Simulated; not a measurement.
# Geometry relaxation of NaSiH₃O

NaSiH₃O, computed with RKS PBE-D4/def2-SVP.

Figures and captions count atoms from 1; the log counts them from 0 in places.

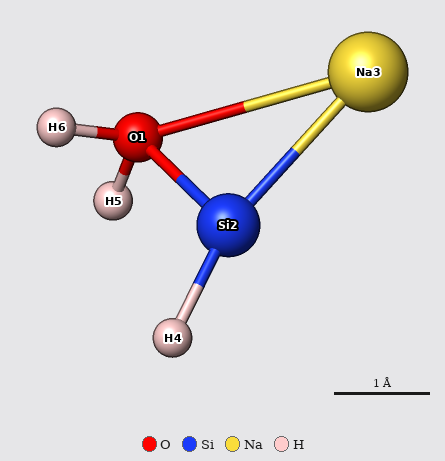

The structure as given in the input (ball-and-stick view, seen at a tilt; atoms are numbered from 1 in the order of the input). Sticks mark near contacts. Bond lengths as drawn: H–O 0.97 Å, H–Si 1.42 Å, Na–O 2.65 Å, Na–Si 2.21 Å and O–Si 1.77 Å.

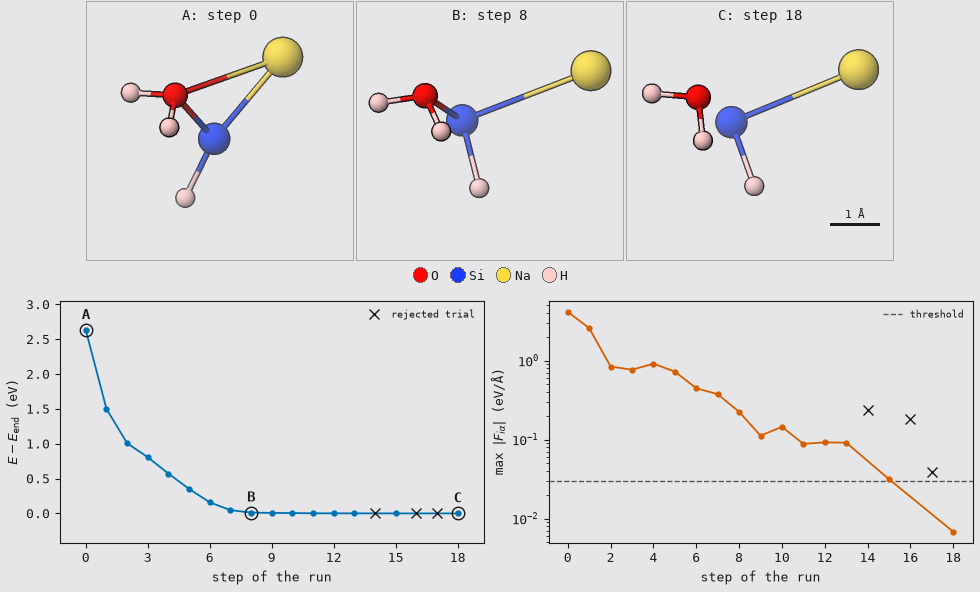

Frames of the relaxation (ball-and-stick view, seen at a tilt) above the curves, on which the letters mark them (the first geometry is step 0 here and step 1 in the log).

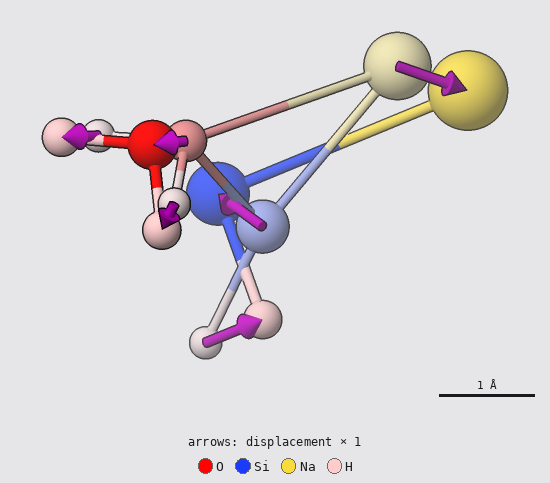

Start (faint) and end (solid) with the displacements as pink arrows, at true length (ball-and-stick view, seen at a tilt). The two geometries are laid on each other by the best rigid fit. The atom that moves furthest after the best rigid fit is Na3 (0.84 Å). By element the largest moves are Na 0.84 Å, H 0.84 Å, Si 0.82 Å, O 0.39 Å. Distances before and after: O1–Na3 2.654 → 3.766 Å, Si2–Na3 2.208 → 2.870 Å, O1–Si2 1.771 → 2.212 Å, Si2–H4 1.420 → 1.569 Å. Bonds break: O1–Na3 (2.65 → 3.77 Å). Among the angles that change: Na3–Si2–H4 160.2° → 89.3°, H5–O1–H6 98.3° → 104.1°. The energy falls by 2.630 eV in 18 geometry steps. Largest force component: 4.1 eV/Å at the start, 0.0068 eV/Å at the end. The line search rejected the trial steps at points 14, 16, 17 (counted from 0) and went back. (Atoms are counted from 1 in the order of the input.)

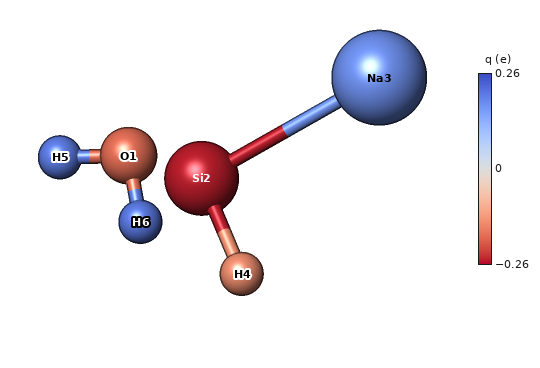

Mulliken charges, as the colour of each atom (ball-and-stick view, seen at a tilt; atoms are numbered from 1 in the order of the input). By element: O −0.18, Si −0.25, Na +0.17 and H −0.14 to +0.20 e.

The input that produced these results follows, with the program's output.

The input:
```yaml
crystal:
  periodic: [false, false, false]
  atoms:
    - {symbol: O, position_ang: [0.530287, 0.592185, 0.089755]}
    - {symbol: Si, position_ang: [-0.522993, -0.827752, -0.007451]}
    - {symbol: Na, position_ang: [1.089375, -1.763832, 1.176286]}
    - {symbol: H, position_ang: [-1.743037, -0.675700, -0.717925]}
    - {symbol: H, position_ang: [0.606056, 0.878880, -0.833806]}
    - {symbol: H, position_ang: [-0.063965, 1.291096, 0.404857]}
basis:
  gaussian: {orbitals: def2-SVP}
hamiltonian: {xc: pbe, dispersion: d4}
relax: {f_tol: 0.03, max_steps: 250}
```

Launched with:
```bash
dft run in.yaml --threads 2 --pin off --events-out ev --progress --plain --max-ram 4352MiB
```

What the program printed:
```
Functional definition: PBE
  name "PBE"
  cite "Perdew, Burke & Ernzerhof, Phys. Rev. Lett. 77, 3865 (1996) doi:10.1103/PhysRevLett.77.3865"
  parent pbe
  parameter kappa = 0.804
  parameter beta = 0.06672455060314922
  exchange = pbe_x(kappa = kappa, mu = beta*pi^2/3)
  correlation = pbe_c(beta = beta)
688 factors; their error is unknown
mean field evaluation 1: about -14364.6318 eV, gradient 4.6e1 eV
mean field evaluation 2: about -14339.4112 eV, gradient 8.6e1 eV
mean field evaluation 4: about -14369.8828 eV, gradient 8.1e0 eV
mean field evaluation 8: about -14369.9922 eV, gradient 8.5e-2 eV
mean field evaluation 16: about -14369.9922 eV, gradient 1.3e-5 eV
mean field evaluation 32: about -14366.7538 eV, gradient 2.2e0 eV
mean field -14369.99221167 eV, -528.0874734482 hartree, gradient 1.3e-5 eV, S^2 0.000000; 4 other end points of the search recorded, 0 dependent functions left out
the calculation of the forces begins
reference -14369.99225303 eV, -528.0874749683 hartree; 18, 18 occupied and 44, 44 virtual orbitals, 688 factors
relax step   1: F+E_penalty+E_count = -14370.09284555 eV  Δ(F+E_penalty+E_count) = +0.000e0 eV  max|allowed force component| = 4.140e0 eV/Å  Δτ_max = 0.0000 Å  (89 SCF iters, accepted)
these checks for a lower state are left out or cut short: starts, cluster_reference, orbital_swaps, neighbouring_geometries, increment
688 factors; their error is unknown
mean field -14371.12352573 eV, -528.1290484733 hartree, gradient 9.1e-6 eV, S^2 0.000000; 0 other end points of the search recorded, 0 dependent functions left out
[... from here on the field's lines of each further geometry are left out, up to the last ...]
relax step   2: F+E_penalty+E_count = -14371.22273762 eV  Δ(F+E_penalty+E_count) = -1.130e0 eV  max|allowed force component| = 2.572e0 eV/Å  Δτ_max = 0.1947 Å  (33 SCF iters, accepted)
relax step   3: F+E_penalty+E_count = -14371.71584498 eV  Δ(F+E_penalty+E_count) = -4.931e-1 eV  max|allowed force component| = 8.408e-1 eV/Å  Δτ_max = 0.1945 Å  (72 SCF iters, accepted)
relax step   4: F+E_penalty+E_count = -14371.91665468 eV  Δ(F+E_penalty+E_count) = -2.008e-1 eV  max|allowed force component| = 7.663e-1 eV/Å  Δτ_max = 0.1912 Å  (35 SCF iters, accepted)
relax step   5: F+E_penalty+E_count = -14372.15232179 eV  Δ(F+E_penalty+E_count) = -2.357e-1 eV  max|allowed force component| = 9.125e-1 eV/Å  Δτ_max = 0.1950 Å  (33 SCF iters, accepted)
relax step   6: F+E_penalty+E_count = -14372.37178409 eV  Δ(F+E_penalty+E_count) = -2.195e-1 eV  max|allowed force component| = 7.257e-1 eV/Å  Δτ_max = 0.1915 Å  (30 SCF iters, accepted)
relax step   7: F+E_penalty+E_count = -14372.56477589 eV  Δ(F+E_penalty+E_count) = -1.930e-1 eV  max|allowed force component| = 4.463e-1 eV/Å  Δτ_max = 0.1982 Å  (30 SCF iters, accepted)
relax step   8: F+E_penalty+E_count = -14372.67640504 eV  Δ(F+E_penalty+E_count) = -1.116e-1 eV  max|allowed force component| = 3.753e-1 eV/Å  Δτ_max = 0.1987 Å  (31 SCF iters, accepted)
relax step   9: F+E_penalty+E_count = -14372.71114183 eV  Δ(F+E_penalty+E_count) = -3.474e-2 eV  max|allowed force component| = 2.244e-1 eV/Å  Δτ_max = 0.1833 Å  (29 SCF iters, accepted)
relax step  10: F+E_penalty+E_count = -14372.71634693 eV  Δ(F+E_penalty+E_count) = -5.205e-3 eV  max|allowed force component| = 1.121e-1 eV/Å  Δτ_max = 0.0613 Å  (28 SCF iters, accepted)
relax step  11: F+E_penalty+E_count = -14372.71770001 eV  Δ(F+E_penalty+E_count) = -1.353e-3 eV  max|allowed force component| = 1.450e-1 eV/Å  Δτ_max = 0.0503 Å  (30 SCF iters, accepted)
relax step  12: F+E_penalty+E_count = -14372.72165052 eV  Δ(F+E_penalty+E_count) = -3.951e-3 eV  max|allowed force component| = 8.822e-2 eV/Å  Δτ_max = 0.1495 Å  (29 SCF iters, accepted)
relax step  13: F+E_penalty+E_count = -14372.72224324 eV  Δ(F+E_penalty+E_count) = -5.927e-4 eV  max|allowed force component| = 9.209e-2 eV/Å  Δτ_max = 0.0172 Å  (31 SCF iters, accepted)
relax step  14: F+E_penalty+E_count = -14372.72227567 eV  Δ(F+E_penalty+E_count) = -3.242e-5 eV  max|allowed force component| = 9.146e-2 eV/Å  Δτ_max = 0.0045 Å  (23 SCF iters, accepted)
relax step  15: F+E_penalty+E_count = -14372.72191510 eV  Δ(F+E_penalty+E_count) = +3.606e-4 eV  max|allowed force component| = 2.338e-1 eV/Å  Δτ_max = 0.0519 Å  (30 SCF iters, rejected (line search))
relax step  16: F+E_penalty+E_count = -14372.72293555 eV  Δ(F+E_penalty+E_count) = -6.599e-4 eV  max|allowed force component| = 3.152e-2 eV/Å  Δτ_max = 0.0259 Å  (29 SCF iters, accepted)
relax step  17: F+E_penalty+E_count = -14372.72232579 eV  Δ(F+E_penalty+E_count) = +6.098e-4 eV  max|allowed force component| = 1.821e-1 eV/Å  Δτ_max = 0.0785 Å  (29 SCF iters, rejected (line search))
relax step  18: F+E_penalty+E_count = -14372.72270427 eV  Δ(F+E_penalty+E_count) = +2.313e-4 eV  max|allowed force component| = 3.924e-2 eV/Å  Δτ_max = 0.0256 Å  (30 SCF iters, rejected (line search))
the calculation of the forces begins
reference -14372.62394930 eV, -528.1841880224 hartree; 18, 18 occupied and 44, 44 virtual orbitals, 688 factors
relax step  19: F+E_penalty+E_count = -14372.72307294 eV  Δ(F+E_penalty+E_count) = -1.374e-4 eV  max|allowed force component| = 6.811e-3 eV/Å  Δτ_max = 0.0125 Å  (30 SCF iters, accepted)
688 factors; their error is unknown
mean field evaluation 192: about -14372.6966 eV, gradient 1.0e-1 eV
mean field -14372.62390574 eV, -528.1841864214 hartree, gradient 1.4e-5 eV, S^2 0.000000; 1 other end points of the search recorded, 0 dependent functions left out
the calculation of the forces begins
reference -14372.62394930 eV, -528.1841880224 hartree; 18, 18 occupied and 44, 44 virtual orbitals, 688 factors
Total energy: -14372.72311650 eV, -528.1878323498 hartree
Atom 0 at     0.513749     0.937172    -0.160696 Å, force     0.000262     0.006811    -0.001525 eV/Å
Atom 1 at    -0.231824    -1.081764    -0.672660 Å, force    -0.001758     0.003046     0.001147 eV/Å
Atom 2 at     0.839320    -2.333224     1.677782 Å, force     0.000534    -0.002024     0.000380 eV/Å
Atom 3 at    -1.480371    -0.625960     0.161013 Å, force    -0.002642    -0.004248     0.001308 eV/Å
Atom 4 at     0.592142     1.306850    -1.062511 Å, force     0.002877    -0.001441     0.000970 eV/Å
Atom 5 at    -0.337293     1.291802     0.168789 Å, force     0.000727    -0.002143    -0.002280 eV/Å
Dipole moment:     0.291083     0.405844     0.504114 e Å
```

Trajectory as extended XYZ (Å, eV, eV/Å), 17 of the 19 frames kept, from step=1 to step=19:
```
6
Properties=species:S:1:pos:R:3:forces:R:3 step=1 energy=-14370.09285
O     0.5303    0.5922    0.0898    0.9062   3.8247  -0.7826
Si   -0.5230   -0.8278   -0.0075   -2.4364  -4.1396   0.0593
Na    1.0894   -1.7638    1.1763    2.2433  -1.6111   1.7497
H    -1.7430   -0.6757   -0.7179   -1.5519   1.1940  -1.2366
H     0.6061    0.8789   -0.8338    0.9884   0.0160  -0.9469
H    -0.0640    1.2911    0.4049   -0.1495   0.7161   1.1570
6
Properties=species:S:1:pos:R:3:forces:R:3 step=2 energy=-14371.22274
O     0.4803    0.6364    0.0480    0.2979   2.5715  -0.6945
Si   -0.5374   -0.9231    0.0164   -1.5778  -2.3135  -0.0843
Na    1.1953   -1.8929    1.2765    1.0558  -0.8162   0.8430
H    -1.7647   -0.5805   -0.7613   -0.3234   0.5904  -0.3711
H     0.6139    0.9104   -0.8862    0.3541  -0.0654   0.0049
H    -0.0917    1.3446    0.4183    0.1935   0.0333   0.3020
6
Properties=species:S:1:pos:R:3:forces:R:3 step=3 energy=-14371.71585
O     0.4198    0.6953   -0.0044    0.3399   0.8408  -0.0815
Si   -0.5669   -1.0425    0.0400   -0.6185  -0.5163  -0.4551
Na    1.2857   -2.0356    1.3730    0.2840  -0.2793   0.3709
H    -1.7433   -0.4860   -0.7811   -0.0061  -0.0078   0.1761
H     0.6126    0.9589   -0.9279   -0.0708   0.0469   0.0950
H    -0.1121    1.4047    0.4120    0.0714  -0.0842  -0.1055
6
Properties=species:S:1:pos:R:3:forces:R:3 step=4 energy=-14371.91666
O     0.4529    0.7603   -0.0750    0.0540   0.2611  -0.0228
Si   -0.5224   -1.1036   -0.0497   -0.0153  -0.1240  -0.7663
Na    1.2669   -2.1597    1.5172    0.0159  -0.0478   0.3520
H    -1.7761   -0.5077   -0.7343   -0.0179   0.0694   0.4393
H     0.5438    1.0979   -0.9937   -0.1422   0.0239   0.2718
H    -0.0695    1.4076    0.4472    0.1055  -0.1826  -0.2740
6
Properties=species:S:1:pos:R:3:forces:R:3 step=5 energy=-14372.15232
O     0.4831    0.7861   -0.1272   -0.2001   0.4373  -0.1302
Si   -0.4502   -1.1775   -0.2151   -0.1736   0.3055  -0.9125
Na    1.2336   -2.2036    1.6445   -0.0957   0.0366   0.3115
H    -1.8103   -0.4713   -0.6177    0.3186  -0.1661   0.5987
H     0.5130    1.1985   -1.0303   -0.1850  -0.2067   0.7064
H    -0.0736    1.3627    0.4576    0.3357  -0.4067  -0.5738
6
Properties=species:S:1:pos:R:3:forces:R:3 step=7 energy=-14372.56478
O     0.5153    0.8292   -0.1935   -0.1611   0.3307  -0.0635
Si   -0.2947   -1.1773   -0.4965   -0.2117   0.2813  -0.4463
Na    1.0360   -2.2392    1.7453   -0.0904   0.0136   0.1842
H    -1.7188   -0.5137   -0.3037    0.3121  -0.1870   0.2707
H     0.4610    1.3013   -1.0587   -0.0780  -0.2045   0.4317
H    -0.1030    1.2946    0.4189    0.2291  -0.2341  -0.3768
6
Properties=species:S:1:pos:R:3:forces:R:3 step=8 energy=-14372.67641
O     0.5265    0.8541   -0.2130    0.0419   0.0696   0.0811
Si   -0.2330   -1.1440   -0.6256   -0.3252   0.1848  -0.0622
Na    0.9158   -2.2425    1.7595   -0.0665   0.0037   0.0594
H    -1.6371   -0.5709   -0.1319    0.3753  -0.1810   0.0266
H     0.4492    1.3272   -1.0650   -0.0601   0.0064   0.0422
H    -0.1257    1.2710    0.3878    0.0345  -0.0835  -0.1472
6
Properties=species:S:1:pos:R:3:forces:R:3 step=9 energy=-14372.71114
O     0.5420    0.8923   -0.2462   -0.0269   0.0877   0.0871
Si   -0.1907   -1.1147   -0.6948   -0.2029   0.0455   0.1141
Na    0.8011   -2.2740    1.7736   -0.0241   0.0179  -0.0348
H    -1.5298   -0.6252    0.0064    0.2243  -0.0652  -0.0860
H     0.4198    1.3771   -1.0876   -0.0481  -0.0330   0.0807
H    -0.1466    1.2394    0.3603    0.0777  -0.0530  -0.1611
6
Properties=species:S:1:pos:R:3:forces:R:3 step=10 energy=-14372.71635
O     0.5400    0.8950   -0.2355    0.0346   0.0933   0.0598
Si   -0.1862   -1.1132   -0.6964   -0.0973   0.0375   0.0493
Na    0.7857   -2.2733    1.7550   -0.0013  -0.0019  -0.0037
H    -1.4827   -0.5994    0.0361    0.0394  -0.0675  -0.0337
H     0.4238    1.3646   -1.0855   -0.0288  -0.0143   0.0406
H    -0.1849    1.2213    0.3380    0.0535  -0.0472  -0.1121
6
Properties=species:S:1:pos:R:3:forces:R:3 step=11 energy=-14372.71770
O     0.5566    0.9158   -0.2228   -0.1450   0.0674   0.1284
Si   -0.1924   -1.0927   -0.6842    0.0786  -0.1078  -0.1134
Na    0.7763   -2.2794    1.7342    0.0180  -0.0163   0.0215
H    -1.4769   -0.6239    0.0713   -0.0651   0.0845   0.0550
H     0.4501    1.3592   -1.0874    0.0006  -0.0120  -0.0154
H    -0.2181    1.2158    0.3007    0.1128  -0.0157  -0.0761
6
Properties=species:S:1:pos:R:3:forces:R:3 step=12 energy=-14372.72165
O     0.5226    0.9361   -0.1643    0.0844  -0.0882   0.0296
Si   -0.2197   -1.0922   -0.6706   -0.0020   0.0409   0.0053
Na    0.8346   -2.3233    1.6997   -0.0088   0.0003   0.0037
H    -1.4913   -0.6070    0.1101    0.0021  -0.0265   0.0124
H     0.5639    1.3009   -1.0695   -0.0346   0.0467  -0.0155
H    -0.3144    1.2802    0.2062   -0.0412   0.0268  -0.0355
6
Properties=species:S:1:pos:R:3:forces:R:3 step=13 energy=-14372.72224
O     0.5189    0.9378   -0.1637    0.0921  -0.0878   0.0398
Si   -0.2202   -1.0899   -0.6716   -0.0033   0.0357   0.0082
Na    0.8309   -2.3288    1.6963   -0.0049   0.0007   0.0018
H    -1.4859   -0.6148    0.1244   -0.0018  -0.0220   0.0069
H     0.5731    1.3034   -1.0673   -0.0198   0.0451  -0.0455
H    -0.3211    1.2872    0.1936   -0.0623   0.0283  -0.0112
6
Properties=species:S:1:pos:R:3:forces:R:3 step=15 energy=-14372.72192 accepted=F
O     0.5111    0.9445   -0.1547   -0.1962   0.1329  -0.0639
Si   -0.2290   -1.0819   -0.6658   -0.0077   0.0262   0.0061
Na    0.8406   -2.3475    1.6792   -0.0022   0.0032   0.0005
H    -1.4833   -0.6273    0.1608    0.0074  -0.0118  -0.0010
H     0.6069    1.3011   -1.0642   -0.0351  -0.0539   0.1666
H    -0.3505    1.3060    0.1564    0.2338  -0.0965  -0.1084
6
Properties=species:S:1:pos:R:3:forces:R:3 step=16 energy=-14372.72294
O     0.5157    0.9362   -0.1616    0.0315  -0.0254   0.0122
Si   -0.2303   -1.0841   -0.6743   -0.0012   0.0107   0.0031
Na    0.8376   -2.3277    1.6803    0.0007  -0.0042   0.0026
H    -1.4822   -0.6255    0.1524   -0.0039  -0.0062   0.0028
H     0.5848    1.3047   -1.0640   -0.0014   0.0161  -0.0189
H    -0.3300    1.2913    0.1789   -0.0258   0.0090  -0.0017
6
Properties=species:S:1:pos:R:3:forces:R:3 step=17 energy=-14372.72233 accepted=F
O     0.5081    0.9415   -0.1352   -0.1526   0.1479  -0.1214
Si   -0.2150   -1.0793   -0.6705   -0.0051  -0.0077  -0.0037
Na    0.8018   -2.3292    1.7031   -0.0002  -0.0029   0.0017
H    -1.4907   -0.6432    0.1325    0.0127   0.0058  -0.0013
H     0.6585    1.2949   -1.0391   -0.0349  -0.0717   0.1821
H    -0.3669    1.3102    0.1210    0.1801  -0.0713  -0.0575
6
Properties=species:S:1:pos:R:3:forces:R:3 step=18 energy=-14372.72270 accepted=F
O     0.5151    0.9360   -0.1650   -0.0156   0.0154   0.0067
Si   -0.2424   -1.0759   -0.6692    0.0094  -0.0392  -0.0227
Na    0.8537   -2.3358    1.6676   -0.0014   0.0001  -0.0032
H    -1.4857   -0.6290    0.1775    0.0113   0.0226   0.0066
H     0.5936    1.3150   -1.0628    0.0119  -0.0177  -0.0122
H    -0.3385    1.2846    0.1635   -0.0156   0.0188   0.0248
6
Properties=species:S:1:pos:R:3:forces:R:3 step=19 energy=-14372.72307
O     0.5137    0.9372   -0.1607    0.0003   0.0068  -0.0015
Si   -0.2318   -1.0818   -0.6727   -0.0018   0.0030   0.0011
Na    0.8393   -2.3332    1.6778    0.0005  -0.0020   0.0004
H    -1.4804   -0.6260    0.1610   -0.0026  -0.0042   0.0013
H     0.5921    1.3069   -1.0625    0.0029  -0.0014   0.0010
H    -0.3373    1.2918    0.1688    0.0007  -0.0021  -0.0023
```

Results in brief:

- outcome: converged
- total energy: −14372.7231 eV
- mean-field energy: −14372.6239 eV
- dispersion energy: −0.0992 eV
- SCF solution under orbital rotations: stable
- largest force (length of the vector) at the end: 0.007 eV/Å
- dipole moment: 3.41 D
- hardware: 2 threads of Arm Neoverse V2, 95 GiB of memory available, shared host
- wall time: 22 s (CPU time 41 s)
- peak memory: 0.13 GiB
